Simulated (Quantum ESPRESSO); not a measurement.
# Electron bands of MgTe

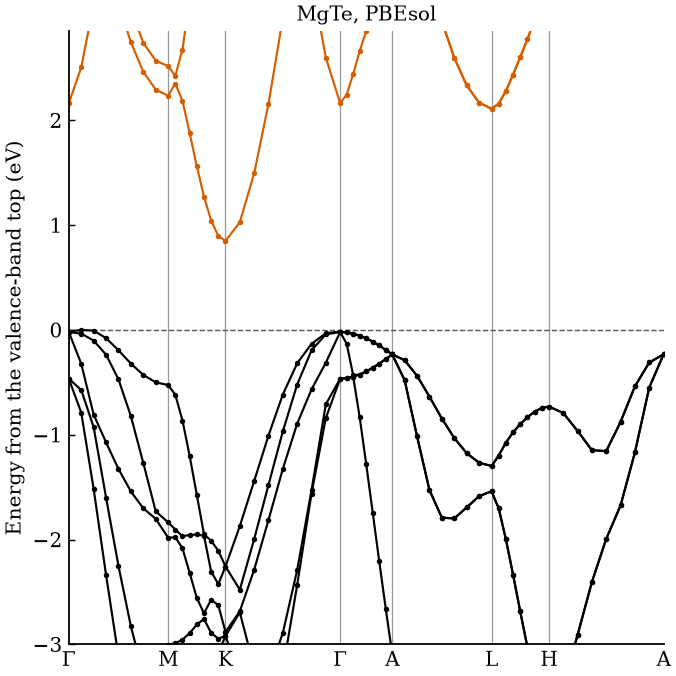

MgTe in the hexagonal space group P6₃/mmc; a = 4.140 Å and c = 6.840 Å. These bands were computed with PBEsol in Quantum ESPRESSO (a plane-wave cutoff of 612 eV and 6 × 6 × 4 k-points). Dots are the computed points. Zero is the top of the valence band.

Along this path the valence-band top lies between Γ and M (about 12 % of the way from Γ) and the conduction-band bottom at K. That makes an indirect gap of 0.85 eV. Vertical transitions start at 2.18 eV, at Γ. The run leaves out spin–orbit coupling, which for Te splits and shifts bands noticeably. This is not the usual form of MgTe, which has the space group P6₃mc.

| point | highest filled (eV) | lowest empty (eV) | difference (eV) |
| --- | --- | --- | --- |
| Γ | −0.02 | 2.16 | 2.18 |
| M | −0.52 | 2.23 | 2.76 |
| K | −2.26 | 0.85 | 3.11 |
| A | −0.23 | 3.18 | 3.42 |
| L | −1.30 | 2.11 | 3.41 |
| H | −0.73 | 3.32 | 4.05 |

Some of these levels lie outside the frame of the plot.

Measured cost of this study's runs, whether or not they are used above (Quantum ESPRESSO's pw.x, PBEsol, MgTe, 4 atoms, cutoff 45 Ry), all on 8 MPI ranks of Arm Neoverse V1, shared host:

| run | k-mesh | wall time |
| --- | --- | --- |
| SCF | 6×6×4 | 6.9 s |
| bands at fixed density | – | 13 s |

Each time is that of one step. Some steps read the files of earlier runs, which need not all be listed here.

[This study's Quantum ESPRESSO runs used version 7.5.]
